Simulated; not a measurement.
# Cl− with CO₂: structure and interaction energy

Aim: relax the pair, then compute its interaction energy with counterpoise at many levels, up to CCSD(T).

Method: PBE0-D4 structure, single points in def2-TZVPPD; program: unnamed code, Gaussian basis.

Levels: PBE-D4, revPBE-D4, BLYP-D4, r2SCAN-D4, B97M-V, PBE0-D4, B3LYP-D4, HSE06-D4, wB97X-V, wB97M-V, B2PLYP, Hartree-Fock, MP2, CCSD, CCSD(T). The reference is CCSD(T) extrapolated to the basis limit.

Correlated methods freeze the cores. B3LYP uses VWN-RPA correlation. B2PLYP carries no dispersion term here.

163 further runs of the same task are left out: 163 set aside as unsound or not needed.

## 1. Where the work starts

The pair, from a GFN2-xTB docking trial: 4 atoms, charge -1, spin multiplicity 1.

Atoms are counted from 1 here; the program's logs count them from 0.

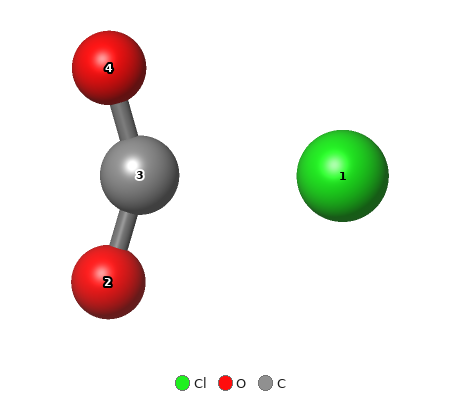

As it starts; chlorine green, oxygen red, carbon grey; atoms are numbered from 1 in the order of the file.

Coordinates:

```xyz
4

Cl    0.0242   -0.0205   -1.7660
O     0.7094   -0.8647    0.7188
C    -0.0041    0.0048    0.3719
O    -0.7295    0.8804    0.6754
```

Atoms 1 to 1 are fragment A (Cl−), the rest fragment B (CO₂).

## 2. A first relaxation in a small basis

Input file pre/in.yaml:

```yaml
crystal:
  periodic: [false, false, false]
  atoms:
    - {symbol: Cl, position_ang: [0.024200, -0.020500, -1.766000]}
    - {symbol: O, position_ang: [0.709400, -0.864700, 0.718800]}
    - {symbol: C, position_ang: [-0.004100, 0.004800, 0.371900]}
    - {symbol: O, position_ang: [-0.729500, 0.880400, 0.675400]}
basis:
  gaussian: {orbitals: def2-SVPD}
total_charge: -1
hamiltonian: {xc: pbe, dispersion: d4}
relax: {f_tol: 0.03, max_steps: 250}
```

Command:

```sh
dft run in.yaml --threads 2 --pin off --events-out ev --progress --plain --max-ram 5222MiB
```

Output, shortened:

```text
Functional definition: PBE
  name "PBE"
  cite "Perdew, Burke & Ernzerhof, Phys. Rev. Lett. 77, 3865 (1996) doi:10.1103/PhysRevLett.77.3865"
  parent pbe
[...]
815 factors; their error is unknown
[...]
mean field -17639.06795331 eV, -648.2237910946 hartree, gradient 2.5e-5 eV, S^2 0.000000; 0 other end points of the search recorded, 0 dependent functions left out
[...]
reference -17639.06799053 eV, -648.2237924623 hartree; 20, 20 occupied and 73, 73 virtual orbitals, 815 factors
relax step   1: F+E_penalty+E_count = -17639.15368161 eV  Δ(F+E_penalty+E_count) = +0.000e0 eV  max|allowed force component| = 2.312e0 eV/Å  Δτ_max = 0.0000 Å  (26 SCF iters, accepted)
[...]
815 factors; their error is unknown
mean field -17639.25019116 eV, -648.2304882121 hartree, gradient 8.6e-6 eV, S^2 0.000000; 1 other end points of the search recorded, 0 dependent functions left out
[...]
reference -17639.25022914 eV, -648.2304896077 hartree; 20, 20 occupied and 73, 73 virtual orbitals, 815 factors
Total energy: -17639.33133692 eV, -648.2334702636 hartree
Atom 0 at     0.058805     0.001624    -1.976555 Å, force    -0.000055     0.000025     0.000473 eV/Å
Atom 1 at     0.718931    -0.899499     0.768725 Å, force     0.001321    -0.001711    -0.000061 eV/Å
Atom 2 at    -0.014341    -0.000399     0.481791 Å, force     0.000071     0.000168    -0.000147 eV/Å
Atom 3 at    -0.763396     0.898274     0.726139 Å, force    -0.001337     0.001518    -0.000265 eV/Å
Dipole moment:    -0.019095    -0.000533     0.641818 e Å
```

Wall time 5.5 s (2 threads of Intel Xeon 6975P-C, shared host).

Step by step: (the energy doesn't fall at every step)

```
step  energy from step 1 (eV)  largest force component (eV/Å)
   1                   0.0000                          2.3120
   2                  -0.1412                          0.3708
   3                   0.0942                          2.1689
   4                  -0.1639                          0.2276
   5                  -0.1698                          0.1447
   6                  -0.1769                          0.0405
   7                  -0.1776                          0.0314
   8                  -0.1776                          0.0017
```

Distances of close pairs at the start and the end, largest changes first:

```
 bond  before (Å)  after (Å)  change (Å)
C3–O4       1.177      1.195      +0.018
O2–C3       1.177      1.195      +0.018
```

## 3. Relaxation at PBE0-D4

Input file relax/in.yaml:

```yaml
crystal:
  periodic: [false, false, false]
  atoms:
    - {symbol: Cl, position_ang: [0.058805, 0.001624, -1.976555]}
    - {symbol: O, position_ang: [0.718931, -0.899499, 0.768725]}
    - {symbol: C, position_ang: [-0.014341, -0.000399, 0.481791]}
    - {symbol: O, position_ang: [-0.763396, 0.898274, 0.726139]}
basis:
  gaussian: {orbitals: def2-TZVPD}
total_charge: -1
hamiltonian: {xc: pbe0, dispersion: d4}
relax: {f_tol: 0.005, max_steps: 200}
```

Command:

```sh
dft run in.yaml --threads 2 --pin off --events-out ev --progress --plain --max-ram 5222MiB
```

Output:

```text
Functional definition: PBE0
  name "PBE0"
  cite "Adamo & Barone, J. Chem. Phys. 110, 6158 (1999) doi:10.1063/1.478522"
[... 2 set-up lines as earlier in the session ...]
  parameter a = 0.25
  parameter kappa = 0.804
  parameter beta = 0.06672455060314922
  exchange = (1 - a)*pbe_x(kappa = kappa, mu = beta*pi^2/3) + a*exact_x
  correlation = pbe_c(beta = beta)
850 factors; their error is unknown
mean field evaluation 1: about -17647.5972 eV, gradient 3.0e1 eV
mean field evaluation 2: about -17644.4551 eV, gradient 5.4e1 eV
mean field evaluation 4: about -17649.3956 eV, gradient 2.2e0 eV
mean field evaluation 8: about -17649.4066 eV, gradient 6.1e-2 eV
mean field evaluation 16: about -17649.4572 eV, gradient 3.3e-5 eV
mean field -17649.45723042 eV, -648.6055899860 hartree, gradient 3.3e-5 eV, S^2 0.000000; 0 other end points of the search recorded, 0 dependent functions left out
the calculation of the forces begins
reference -17649.45726899 eV, -648.6055914036 hartree; 20, 20 occupied and 143, 143 virtual orbitals, 850 factors
relax step   1: F+E_penalty+E_count = -17649.52493505 eV  Δ(F+E_penalty+E_count) = +0.000e0 eV  max|allowed force component| = 1.348e0 eV/Å  Δτ_max = 0.0000 Å  (30 SCF iters, accepted)
these checks for a lower state are left out or cut short: starts, cluster_reference, orbital_swaps, neighbouring_geometries, increment
850 factors; their error is unknown
mean field -17649.49325452 eV, -648.6069138475 hartree, gradient 9.5e-6 eV, S^2 0.000000; 0 other end points of the search recorded, 0 dependent functions left out
the calculation of the forces begins
reference -17649.49329275 eV, -648.6069152525 hartree; 20, 20 occupied and 143, 143 virtual orbitals, 850 factors
relax step   2: F+E_penalty+E_count = -17649.56181334 eV  Δ(F+E_penalty+E_count) = -3.688e-2 eV  max|allowed force component| = 2.376e-1 eV/Å  Δτ_max = 0.0431 Å  (33 SCF iters, accepted)
these checks for a lower state are left out or cut short: starts, cluster_reference, orbital_swaps, neighbouring_geometries, increment
850 factors; their error is unknown
mean field evaluation 32: about -17649.4924 eV, gradient 8.9e-6 eV
mean field -17649.49240722 eV, -648.6068827099 hartree, gradient 8.9e-6 eV, S^2 0.000000; 0 other end points of the search recorded, 0 dependent functions left out
the calculation of the forces begins
reference -17649.49244547 eV, -648.6068841155 hartree; 20, 20 occupied and 143, 143 virtual orbitals, 850 factors
relax step   3: F+E_penalty+E_count = -17649.56078318 eV  Δ(F+E_penalty+E_count) = +1.030e-3 eV  max|allowed force component| = 2.547e-1 eV/Å  Δτ_max = 0.0137 Å  (32 SCF iters, rejected (line search))
these checks for a lower state are left out or cut short: starts, cluster_reference, orbital_swaps, neighbouring_geometries, increment
850 factors; their error is unknown
mean field -17649.49439611 eV, -648.6069558001 hartree, gradient 1.6e-5 eV, S^2 0.000000; 0 other end points of the search recorded, 0 dependent functions left out
the calculation of the forces begins
reference -17649.49443436 eV, -648.6069572056 hartree; 20, 20 occupied and 143, 143 virtual orbitals, 850 factors
relax step   4: F+E_penalty+E_count = -17649.56283863 eV  Δ(F+E_penalty+E_count) = -1.025e-3 eV  max|allowed force component| = 2.454e-1 eV/Å  Δτ_max = 0.0069 Å  (34 SCF iters, accepted)
these checks for a lower state are left out or cut short: starts, cluster_reference, orbital_swaps, neighbouring_geometries, increment
850 factors; their error is unknown
mean field -17649.49925194 eV, -648.6071342486 hartree, gradient 2.5e-5 eV, S^2 0.000000; 0 other end points of the search recorded, 0 dependent functions left out
the calculation of the forces begins
reference -17649.49929022 eV, -648.6071356552 hartree; 20, 20 occupied and 143, 143 virtual orbitals, 850 factors
relax step   5: F+E_penalty+E_count = -17649.56718949 eV  Δ(F+E_penalty+E_count) = -4.351e-3 eV  max|allowed force component| = 2.630e-1 eV/Å  Δτ_max = 0.0300 Å  (33 SCF iters, accepted)
these checks for a lower state are left out or cut short: starts, cluster_reference, orbital_swaps, neighbouring_geometries, increment
850 factors; their error is unknown
mean field -17649.51512996 eV, -648.6077177551 hartree, gradient 2.5e-5 eV, S^2 0.000000; 0 other end points of the search recorded, 0 dependent functions left out
the calculation of the forces begins
reference -17649.51516805 eV, -648.6077191546 hartree; 20, 20 occupied and 143, 143 virtual orbitals, 850 factors
relax step   6: F+E_penalty+E_count = -17649.58065803 eV  Δ(F+E_penalty+E_count) = -1.347e-2 eV  max|allowed force component| = 2.035e-1 eV/Å  Δτ_max = 0.1465 Å  (38 SCF iters, accepted)
these checks for a lower state are left out or cut short: starts, cluster_reference, orbital_swaps, neighbouring_geometries, increment
850 factors; their error is unknown
mean field -17649.51764178 eV, -648.6078100625 hartree, gradient 1.8e-5 eV, S^2 0.000000; 0 other end points of the search recorded, 0 dependent functions left out
the calculation of the forces begins
reference -17649.51767945 eV, -648.6078114470 hartree; 20, 20 occupied and 143, 143 virtual orbitals, 850 factors
relax step   7: F+E_penalty+E_count = -17649.58291621 eV  Δ(F+E_penalty+E_count) = -2.258e-3 eV  max|allowed force component| = 1.790e-1 eV/Å  Δτ_max = 0.0379 Å  (31 SCF iters, accepted)
these checks for a lower state are left out or cut short: starts, cluster_reference, orbital_swaps, neighbouring_geometries, increment
850 factors; their error is unknown
mean field evaluation 64: about -17649.5200 eV, gradient 2.1e-1 eV
mean field -17649.52000515 eV, -648.6078969151 hartree, gradient 2.4e-5 eV, S^2 0.000000; 0 other end points of the search recorded, 0 dependent functions left out
the calculation of the forces begins
reference -17649.52004296 eV, -648.6078983046 hartree; 20, 20 occupied and 143, 143 virtual orbitals, 850 factors
relax step   8: F+E_penalty+E_count = -17649.58497023 eV  Δ(F+E_penalty+E_count) = -2.054e-3 eV  max|allowed force component| = 1.239e-2 eV/Å  Δτ_max = 0.0168 Å  (32 SCF iters, accepted)
these checks for a lower state are left out or cut short: starts, cluster_reference, orbital_swaps, neighbouring_geometries, increment
850 factors; their error is unknown
mean field -17649.51998891 eV, -648.6078963181 hartree, gradient 2.3e-5 eV, S^2 0.000000; 0 other end points of the search recorded, 0 dependent functions left out
the calculation of the forces begins
reference -17649.52002672 eV, -648.6078977076 hartree; 20, 20 occupied and 143, 143 virtual orbitals, 850 factors
relax step   9: F+E_penalty+E_count = -17649.58497571 eV  Δ(F+E_penalty+E_count) = -5.482e-6 eV  max|allowed force component| = 7.693e-3 eV/Å  Δτ_max = 0.0014 Å  (34 SCF iters, accepted)
these checks for a lower state are left out or cut short: starts, cluster_reference, orbital_swaps, neighbouring_geometries, increment
850 factors; their error is unknown
mean field -17649.51994697 eV, -648.6078947769 hartree, gradient 2.7e-5 eV, S^2 0.000000; 0 other end points of the search recorded, 0 dependent functions left out
the calculation of the forces begins
reference -17649.51998479 eV, -648.6078961666 hartree; 20, 20 occupied and 143, 143 virtual orbitals, 850 factors
relax step  10: F+E_penalty+E_count = -17649.58498178 eV  Δ(F+E_penalty+E_count) = -6.073e-6 eV  max|allowed force component| = 7.486e-4 eV/Å  Δτ_max = 0.0034 Å  (33 SCF iters, accepted)
850 factors; their error is unknown
mean field evaluation 96: about -17649.4681 eV, gradient 1.7e-1 eV
mean field -17649.51994697 eV, -648.6078947769 hartree, gradient 1.3e-5 eV, S^2 0.000000; 1 other end points of the search recorded, 0 dependent functions left out
the calculation of the forces begins
reference -17649.51998479 eV, -648.6078961666 hartree; 20, 20 occupied and 143, 143 virtual orbitals, 850 factors
Total energy: -17649.58501960 eV, -648.6102861519 hartree
Atom 0 at     0.096518     0.028895    -2.139632 Å, force     0.000054    -0.000106     0.000604 eV/Å
Atom 1 at     0.700489    -0.901405     0.781150 Å, force     0.000020     0.000007    -0.000331 eV/Å
Atom 2 at    -0.027958    -0.008373     0.619857 Å, force     0.000542    -0.000650    -0.000347 eV/Å
Atom 3 at    -0.769050     0.880883     0.738725 Å, force    -0.000616     0.000749     0.000074 eV/Å
Dipole moment:    -0.051871    -0.015501     1.149499 e Å
```

It took 18 s on 2 threads of Intel Xeon 6975P-C, shared host.

Step by step: (the energy doesn't fall at every step)

| step | energy from step 1 (eV) | largest force component (eV/Å) |
| --- | --- | --- |
| 1 | 0.0000 | 1.3478 |
| 2 | -0.0369 | 0.2376 |
| 3 | -0.0358 | 0.2547 |
| 4 | -0.0379 | 0.2454 |
| 5 | -0.0423 | 0.2630 |
| 6 | -0.0557 | 0.2035 |
| 7 | -0.0580 | 0.1790 |
| 8 | -0.0600 | 0.0124 |
| 9 | -0.0600 | 0.0077 |
| 10 | -0.0600 | 0.0007 |

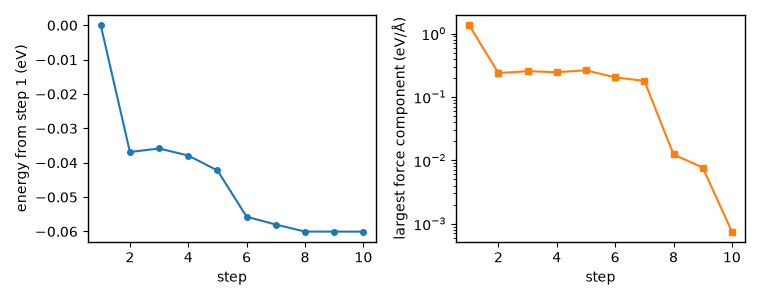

Energy and largest force along the relaxation.

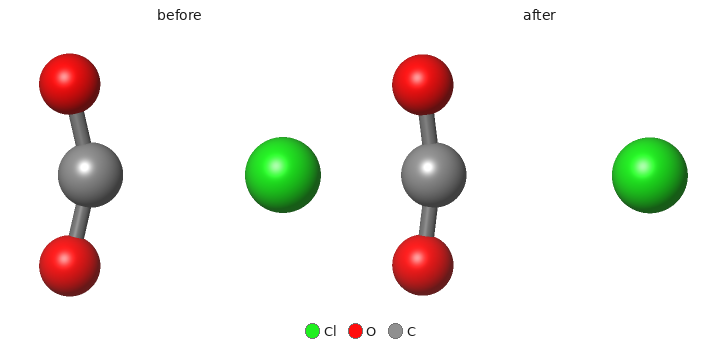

Before and after, at one scale.

Close pairs (by a distance rule), those that changed most:

```
 bond  before (Å)  after (Å)  change (Å)
C3–O4       1.195      1.164      -0.031
O2–C3       1.195      1.164      -0.031
```

The shortest distance between the fragments is Cl1–C3, 2.76 Å.

Counterpoise needs three runs a level at this geometry: the pair (ab), and each fragment in the basis of the whole pair, with ghost atoms in place of the other (a, b).

## 4. wB97X-V/def2-TZVPPD

Input file ab/in.yaml:

```yaml
crystal:
  periodic: [false, false, false]
  atoms:
    - {symbol: Cl, position_ang: [0.096518, 0.028895, -2.139632]}
    - {symbol: O, position_ang: [0.700489, -0.901405, 0.781150]}
    - {symbol: C, position_ang: [-0.027958, -0.008373, 0.619857]}
    - {symbol: O, position_ang: [-0.769050, 0.880883, 0.738725]}
basis:
  gaussian: {orbitals: "def2-TZVPPD.json"}
total_charge: -1
hamiltonian: {xc: {name: wB97X-V}}
```

Input file a/in.yaml:

```yaml
crystal:
  periodic: [false, false, false]
  atoms:
    - {symbol: Cl, position_ang: [0.096518, 0.028895, -2.139632]}
basis:
  gaussian:
    orbitals: "def2-TZVPPD.json"
    ghost_atoms:
      - {symbol: O, position_ang: [0.700489, -0.901405, 0.781150]}
      - {symbol: C, position_ang: [-0.027958, -0.008373, 0.619857]}
      - {symbol: O, position_ang: [-0.769050, 0.880883, 0.738725]}
total_charge: -1
hamiltonian: {xc: {name: wB97X-V}}
```

Input file b/in.yaml:

```yaml
crystal:
  periodic: [false, false, false]
  atoms:
    - {symbol: O, position_ang: [0.700489, -0.901405, 0.781150]}
    - {symbol: C, position_ang: [-0.027958, -0.008373, 0.619857]}
    - {symbol: O, position_ang: [-0.769050, 0.880883, 0.738725]}
basis:
  gaussian:
    orbitals: "def2-TZVPPD.json"
    ghost_atoms:
      - {symbol: Cl, position_ang: [0.096518, 0.028895, -2.139632]}
hamiltonian: {xc: {name: wB97X-V}}
```

The basis file named in the input lies beside it (Basis Set Exchange, JSON).

The same command starts each run, in its folder.

Command:

```sh
dft run in.yaml --threads 2 --pin off --events-out ev --progress --plain --max-ram 5222MiB
```

ab printed, shortened:

```text
Functional definition: wB97X-V
  name "wB97X-V"
  cite "Mardirossian & Head-Gordon, Phys. Chem. Chem. Phys. 16, 9904 (2014) doi:10.1039/C3CP54374A"
  cite "Becke, J. Chem. Phys. 107, 8554 (1997) doi:10.1063/1.475007"
  cite "Vydrov & Van Voorhis, J. Chem. Phys. 133, 244103 (2010) doi:10.1063/1.3521275"
[...]
      + integral(e_c_pw_opposite_spin*poly(b97_u_opposite, cos0, cos1)) + vv10(b, c)
869 factors; their error is unknown
209 factors; integrals over basis functions are off by at most 3.9e-5 eV
[...]
mean field -17655.55708251 eV, -648.8297554157 hartree, gradient 9.6e-6 eV, S^2 0.000000; 0 other end points of the search recorded, 0 dependent functions left out
reference -17655.55708001 eV, -648.8297553240 hartree; 20, 20 occupied and 148, 148 virtual orbitals, 869 factors
Total energy: -17655.55708001 eV, -648.8297553240 hartree
```

a printed, shortened:

```text
[... 5 set-up lines as earlier in the session ...]
[...]
      + integral(e_c_pw_opposite_spin*poly(b97_u_opposite, cos0, cos1)) + vv10(b, c)
847 factors; their error is unknown
206 factors; integrals over basis functions are off by at most 4.2e-5 eV
[...]
mean field -12523.02782351 eV, -460.2127841010 hartree, gradient 7.6e-5 eV, S^2 0.000000; 0 other end points of the search recorded, 0 dependent functions left out
reference -12523.02782132 eV, -460.2127840205 hartree; 9, 9 occupied and 159, 159 virtual orbitals, 847 factors
Total energy: -12523.02782132 eV, -460.2127840205 hartree
```

Output in b, shortened:

```text
[... 5 set-up lines as earlier in the session ...]
[...]
      + integral(e_c_pw_opposite_spin*poly(b97_u_opposite, cos0, cos1)) + vv10(b, c)
865 factors; their error is unknown
202 factors; integrals over basis functions are off by at most 4.1e-5 eV
[...]
mean field -5132.06293606 eV, -188.5998342630 hartree, gradient 2.2e-5 eV, S^2 0.000000; 0 other end points of the search recorded, 0 dependent functions left out
reference -5132.06293386 eV, -188.5998341822 hartree; 11, 11 occupied and 157, 157 virtual orbitals, 865 factors
Total energy: -5132.06293386 eV, -188.5998341822 hartree
```

They took 3.1 s (ab), 2.4 s (a), 2.7 s (b) on 2 threads of Intel Xeon 6975P-C, shared host; peak memory 0.4 GiB.

Interaction energy, ab − a − b: -10.75 kcal/mol.

## 5. wB97M-V/def2-TZVPPD

The same edit goes into each in.yaml of step 4 (ab, a, b):

```diff
-hamiltonian: {xc: {name: wB97X-V}}
+hamiltonian: {xc: {name: wB97M-V}}
```

Each run has its own folder and the same command.

Command:

```sh
dft run in.yaml --threads 2 --pin off --events-out ev --progress --plain --max-ram 5222MiB
```

ab printed, shortened:

```text
Functional definition: wB97M-V
  name "wB97M-V"
  cite "Mardirossian & Head-Gordon, J. Chem. Phys. 144, 214110 (2016) doi:10.1063/1.4952647"
[... 2 set-up lines as earlier in the session ...]
  # Of w^i u^j: cxij and so on, Table III.
[...]
  gx(w, u) = 1 - cx + cx01*u + cx10*w
[...]
      + integral(e_c_pw_mod_opposite_spin*gos(b97_w_opposite, b97_u_opposite)) + vv10(b, c)
869 factors; their error is unknown
209 factors; integrals over basis functions are off by at most 3.9e-5 eV
[...]
mean field -17657.36438022 eV, -648.8961723818 hartree, gradient 2.3e-5 eV, S^2 0.000000; 0 other end points of the search recorded, 0 dependent functions left out
reference -17657.36444061 eV, -648.8961746008 hartree; 20, 20 occupied and 148, 148 virtual orbitals, 869 factors
Total energy: -17657.36444061 eV, -648.8961746008 hartree
```

Output in a, shortened:

```text
[... 5 set-up lines as earlier in the session ...]
  # Of w^i u^j: cxij and so on, Table III.
[...]
  gx(w, u) = 1 - cx + cx01*u + cx10*w
[...]
      + integral(e_c_pw_mod_opposite_spin*gos(b97_w_opposite, b97_u_opposite)) + vv10(b, c)
847 factors; their error is unknown
206 factors; integrals over basis functions are off by at most 4.2e-5 eV
[...]
mean field -12524.30915997 eV, -460.2598723473 hartree, gradient 2.0e-5 eV, S^2 0.000000; 0 other end points of the search recorded, 0 dependent functions left out
reference -12524.30921604 eV, -460.2598744076 hartree; 9, 9 occupied and 159, 159 virtual orbitals, 847 factors
Total energy: -12524.30921604 eV, -460.2598744076 hartree
```

Log of b, shortened:

```text
[... 5 set-up lines as earlier in the session ...]
  # Of w^i u^j: cxij and so on, Table III.
[...]
  gx(w, u) = 1 - cx + cx01*u + cx10*w
[...]
      + integral(e_c_pw_mod_opposite_spin*gos(b97_w_opposite, b97_u_opposite)) + vv10(b, c)
865 factors; their error is unknown
202 factors; integrals over basis functions are off by at most 4.1e-5 eV
[...]
mean field -5132.58071853 eV, -188.6188624178 hartree, gradient 1.9e-5 eV, S^2 0.000000; 0 other end points of the search recorded, 0 dependent functions left out
reference -5132.58077549 eV, -188.6188645110 hartree; 11, 11 occupied and 157, 157 virtual orbitals, 865 factors
Total energy: -5132.58077549 eV, -188.6188645110 hartree
```

They took 3.1 s (ab), 2.3 s (a), 3.2 s (b) on 2 threads of Intel Xeon 6975P-C, shared host; peak memory 0.41 GiB.

Interaction energy, ab − a − b: -10.94 kcal/mol.

(Part 1 of 3 ends here.)
